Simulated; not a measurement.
# A scaling study of G0W0 on SrZrO3 (P4mm), part 2 of 2

Wanted: scaling of time and memory of G0W0 for SrZrO3 (P4mm), at one physical accuracy.

G0W0 on LDA, plane waves, PAW. Known limits of the many-body steps: not at the basis limit; no spin-orbit coupling; coarse k mesh.

So far. Step 7 (8 threads, 2×2×2 mesh): Against the run with 2×2×2 mesh, 78 empty bands, screening to 60 eV, the gap moves by +0.000 eV. Step 8 (10 atoms (2×1×1 cells), 1×2×2 mesh): The gap on the mesh goes from 3.09 eV to 4.76 eV, a correction of +1.67 eV. Between the two edge states, bare exchange in place of the xc potential would open the gap by 11.33 eV, and correlation takes back 9.67 eV.

### 9. 20 atoms (2×2×1 cells), 1×1×2 mesh

The input, input.yaml:

```yaml
crystal:
  lattice:
    - [8.353722, 0.0, 0.0]
    - [0.0, 8.353722, 0.0]
    - [0.0, 0.0, 4.274988]
  atoms:
    - { symbol: Sr, position: [0.25, 0.25, 0.558984] }
    - { symbol: Zr, position: [0.0, 0.0, 0.004599] }
    - { symbol: O, position: [0.0, 0.0, 0.479002] }
    - { symbol: O, position: [0.25, 0.0, 0.950708] }
    - { symbol: O, position: [0.0, 0.25, 0.950708] }
    - { symbol: Sr, position: [0.25, 0.75, 0.558984] }
    - { symbol: Zr, position: [0.0, 0.5, 0.004599] }
    - { symbol: O, position: [0.0, 0.5, 0.479002] }
    - { symbol: O, position: [0.25, 0.5, 0.950708] }
    - { symbol: O, position: [0.0, 0.75, 0.950708] }
    - { symbol: Sr, position: [0.75, 0.25, 0.558984] }
    - { symbol: Zr, position: [0.5, 0.0, 0.004599] }
    - { symbol: O, position: [0.5, 0.0, 0.479002] }
    - { symbol: O, position: [0.75, 0.0, 0.950708] }
    - { symbol: O, position: [0.5, 0.25, 0.950708] }
    - { symbol: Sr, position: [0.75, 0.75, 0.558984] }
    - { symbol: Zr, position: [0.5, 0.5, 0.004599] }
    - { symbol: O, position: [0.5, 0.5, 0.479002] }
    - { symbol: O, position: [0.75, 0.5, 0.950708] }
    - { symbol: O, position: [0.5, 0.75, 0.950708] }
kpoints:
  mp_grid: { grid: [1, 1, 2] }
hamiltonian:
  xc: lda
scf:
  occupations: { method: fixed }
gw:
  n_empty_bands: 312
  ecut_chi: 60.0
  qp_bands: [v1, c1]
  qp_kpoints: band_edges
  screening: { model: contour_deformation }
```

On the command line:

```bash
$ dft run input.yaml --threads 16 --pin off --max-ram 36864MiB --backend cpu --events-out ev --progress --plain --runs-dir out
```

Numbers of over 12 decimals in the logs are rounded to 6 here.

The log of the run:

```text
[...]
Crystal: 20 atoms, lattice volume = 298.329 Å³
Basis set: ecut = 420 eV, 5775 PW (Γ)
Bands: 100, of which v1, the nominal top of the filled ones, is band 80 counted from 1 (79 counted from 0)
Symmetry: 32 space group operations
[...]
k-points: 2
[...]
k-point 1: bands = [... 76 lower, 8.0387, 8.0387, 8.0511, 8.0511, 11.4550, 13.4642, 13.4642, 13.6729, ... 16 higher]
[...]
0    80      7.8231   -25.3781     4.8645   -20.4017  0.7441     7.7109     7.7112  root
     0    81     11.1437    -9.3043    -4.8644   -15.7242  0.8007    12.7355    12.6992  root
     1    80      8.0511   -25.3743     4.8004   -20.4625  0.7453     7.9395     7.9397  root
     1    81     11.4550    -9.7626    -5.0202   -16.3953  0.7955    13.1098    13.0676  root
[key lines of the parts left out:]
SCF converged after 8 iterations
Free energy (F): -36785.138836 eV
Fermi energy:    8.051095 eV
```

It took 6.6 s on 16 threads of Arm Neoverse V2, shared host; peak memory 1.4 GiB; 62 s of CPU time.

This step gave:

* bands summed: 392
* RPA ε∞ on this mesh (eigenvalues): 5.285, 5.285, 5.364
* plane waves in the screening matrix: 301
* G0W0 gap on the mesh: 4.759 eV
* k of the valence top: 0, 0, -0.5
* k of the conduction bottom: 0, 0, 0
* starting gap on the mesh: 3.093 eV
* least direct G0W0 gap on the computed points: 4.988 eV

The gap on the mesh goes from 3.09 eV to 4.76 eV, a correction of +1.67 eV. Between the two edge states, bare exchange in place of the xc potential would open the gap by 11.33 eV, and correlation takes back 9.66 eV.

### 10. 40 atoms (2×2×2 cells), 1×1×1 mesh

The input, input.yaml:

```yaml
crystal:
  lattice:
    - [8.353722, 0.0, 0.0]
    - [0.0, 8.353722, 0.0]
    - [0.0, 0.0, 8.549976]
  atoms:
    - { symbol: Sr, position: [0.25, 0.25, 0.279492] }
    - { symbol: Zr, position: [0.0, 0.0, 0.0022995] }
    - { symbol: O, position: [0.0, 0.0, 0.239501] }
    - { symbol: O, position: [0.25, 0.0, 0.475354] }
    - { symbol: O, position: [0.0, 0.25, 0.475354] }
    - { symbol: Sr, position: [0.25, 0.25, 0.779492] }
    - { symbol: Zr, position: [0.0, 0.0, 0.5022995] }
    - { symbol: O, position: [0.0, 0.0, 0.739501] }
    - { symbol: O, position: [0.25, 0.0, 0.975354] }
    - { symbol: O, position: [0.0, 0.25, 0.975354] }
    - { symbol: Sr, position: [0.25, 0.75, 0.279492] }
    - { symbol: Zr, position: [0.0, 0.5, 0.0022995] }
    - { symbol: O, position: [0.0, 0.5, 0.239501] }
    - { symbol: O, position: [0.25, 0.5, 0.475354] }
    - { symbol: O, position: [0.0, 0.75, 0.475354] }
    - { symbol: Sr, position: [0.25, 0.75, 0.779492] }
    - { symbol: Zr, position: [0.0, 0.5, 0.5022995] }
    - { symbol: O, position: [0.0, 0.5, 0.739501] }
    - { symbol: O, position: [0.25, 0.5, 0.975354] }
    - { symbol: O, position: [0.0, 0.75, 0.975354] }
    - { symbol: Sr, position: [0.75, 0.25, 0.279492] }
    - { symbol: Zr, position: [0.5, 0.0, 0.0022995] }
    - { symbol: O, position: [0.5, 0.0, 0.239501] }
    - { symbol: O, position: [0.75, 0.0, 0.475354] }
    - { symbol: O, position: [0.5, 0.25, 0.475354] }
    - { symbol: Sr, position: [0.75, 0.25, 0.779492] }
    - { symbol: Zr, position: [0.5, 0.0, 0.5022995] }
    - { symbol: O, position: [0.5, 0.0, 0.739501] }
    - { symbol: O, position: [0.75, 0.0, 0.975354] }
    - { symbol: O, position: [0.5, 0.25, 0.975354] }
    - { symbol: Sr, position: [0.75, 0.75, 0.279492] }
    - { symbol: Zr, position: [0.5, 0.5, 0.0022995] }
    - { symbol: O, position: [0.5, 0.5, 0.239501] }
    - { symbol: O, position: [0.75, 0.5, 0.475354] }
    - { symbol: O, position: [0.5, 0.75, 0.475354] }
    - { symbol: Sr, position: [0.75, 0.75, 0.779492] }
    - { symbol: Zr, position: [0.5, 0.5, 0.5022995] }
    - { symbol: O, position: [0.5, 0.5, 0.739501] }
    - { symbol: O, position: [0.75, 0.5, 0.975354] }
    - { symbol: O, position: [0.5, 0.75, 0.975354] }
kpoints:
  mp_grid: { grid: [1, 1, 1] }
hamiltonian:
  xc: lda
scf:
  occupations: { method: fixed }
gw:
  n_empty_bands: 624
  ecut_chi: 60.0
  qp_bands: [v1, c1]
  qp_kpoints: band_edges
  screening: { model: contour_deformation }
```

The log of the run:

```text
[...]
Crystal: 40 atoms, lattice volume = 596.657 Å³
Basis set: ecut = 420 eV, 11629 PW (Γ)
Bands: 200, of which v1, the nominal top of the filled ones, is band 160 counted from 1 (159 counted from 0)
Symmetry: 64 space group operations
[...]
k-points: 1
[...]
--- Band table (eV) ---
  k-point 0: bands = [... 156 lower, 8.0387, 8.0387, 8.0511, 8.0511, 11.1437, 11.4550, 11.7449, 11.7449, ... 36 higher]
[...]
gw.qp_kpoints: band_edges: 1 of 1 stored k-point solved, in 1 pass; an edge of the gap read off the rows below is read off those points alone
[...]
0   160      8.0511   -25.3743     4.8004   -20.4625  0.7453     7.9395     7.9397  root
     0   161     11.1437    -9.3043    -4.8646   -15.7242  0.8007    12.7355    12.6990  root
[key lines of the parts left out:]
SCF converged after 8 iterations
Free energy (F): -73570.277673 eV
Fermi energy:    8.051095 eV
```

Run time: 16 s. Hardware: 16 threads; peak memory 2.5 GiB.

This step gave:

| Item | Value |
| --- | --- |
| bands summed | 784 |
| RPA ε∞ on this mesh (eigenvalues) | 5.285, 5.285, 5.364 |
| plane waves in the screening matrix | 619 |
| G0W0 gap on the mesh | 4.759 eV |
| k of the valence top | 0, 0, 0 |
| k of the conduction bottom | 0, 0, 0 |
| starting gap on the mesh | 3.093 eV |
| least direct G0W0 gap on the computed points | 4.759 eV |

The gap on the mesh goes from 3.09 eV to 4.76 eV, a correction of +1.67 eV. Between the two edge states, bare exchange in place of the xc potential would open the gap by 11.33 eV, and correlation takes back 9.66 eV.

### 11. The runs together

A supercell on the folded mesh samples the same points as the primitive cell, so the gap should stay. Times are wall times on shared hardware, named with each run.

```csv
run,mesh,irreducible k,bands,screening plane waves,threads,gap (eV),time,CPU time,host memory (GiB)
5 atoms (1×1×1 cells),2×2×2,6,98,81,16,4.760,0.97 s,7.8 s,0.43
no symmetry,2×2×2,8,98,81,16,4.760,1.2 s,11 s,0.48
1 thread,2×2×2,6,98,81,1,4.760,4.8 s,4.8 s,0.30
2 threads,2×2×2,6,98,81,2,4.760,2.6 s,5 s,0.32
4 threads,2×2×2,6,98,81,4,4.760,1.7 s,5.3 s,0.38
8 threads,2×2×2,6,98,81,8,4.760,1.1 s,6.1 s,0.43
10 atoms (2×1×1 cells),1×2×2,4,196,151,16,4.759,2.4 s,23 s,0.78
20 atoms (2×2×1 cells),1×1×2,2,392,301,16,4.759,6.6 s,62 s,1.4
40 atoms (2×2×2 cells),1×1×1,1,784,619,16,4.759,16 s,3.7 min,2.5
```

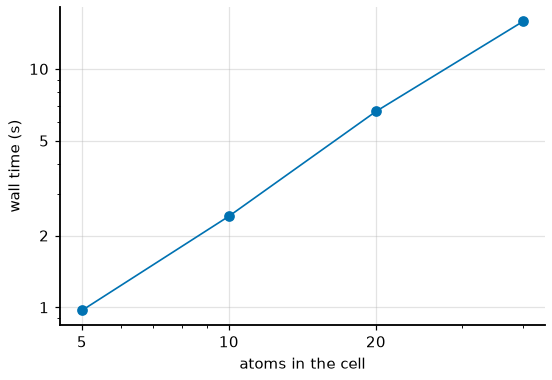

Wall time against the size of the cell.

### 12. Outcome

| Item | Value |
| --- | --- |
| 5 atoms (1×1×1 cells) | 0.97 s, gap 4.76 eV |
| no symmetry | 1.2 s, gap 4.76 eV |
| 1 thread | 4.8 s, gap 4.76 eV |
| 2 threads | 2.6 s, gap 4.76 eV |
| 4 threads | 1.7 s, gap 4.76 eV |
| 8 threads | 1.1 s, gap 4.76 eV |
| 10 atoms (2×1×1 cells) | 2.4 s, gap 4.76 eV |
| 20 atoms (2×2×1 cells) | 6.6 s, gap 4.76 eV |
| 40 atoms (2×2×2 cells) | 16 s, gap 4.76 eV |

What this shows: From 5 to 40 atoms the gap stays within 0.001 eV, while the time grows 16-fold. Over the last step it grows as about the power 1.3 of the size; fewer k points offset part of the fourth-power cost of the screening. Without symmetry the mesh holds 8 points in place of 6, the time changes by less than twofold and the gap changes by +0.000 eV. Going from 1 to 16 threads speeds the run 5.0-fold, an efficiency of about 31 %. The host was shared, so single times are good to a factor of about two.

[Paths, hosts, dates, memory and timing lines, banners, echoed tables and standing remarks are left out of the program output.]

[Logs are printed without paths, hosts, clocks, repeated set-up lines and the standing remarks that a program may print on its own settings, such as how far it seeks lower states.]

[Runs of the session that timed out or met a known fault of the program may be left out.]

[Cells called generated may have been cut or substituted from an entry of the Crystallography Open Database or the Materials Project.]

[Hosts, paths, dates, database ids (printed as entryN), source tags and the programs' standing remarks are cut or masked in the printed files.]
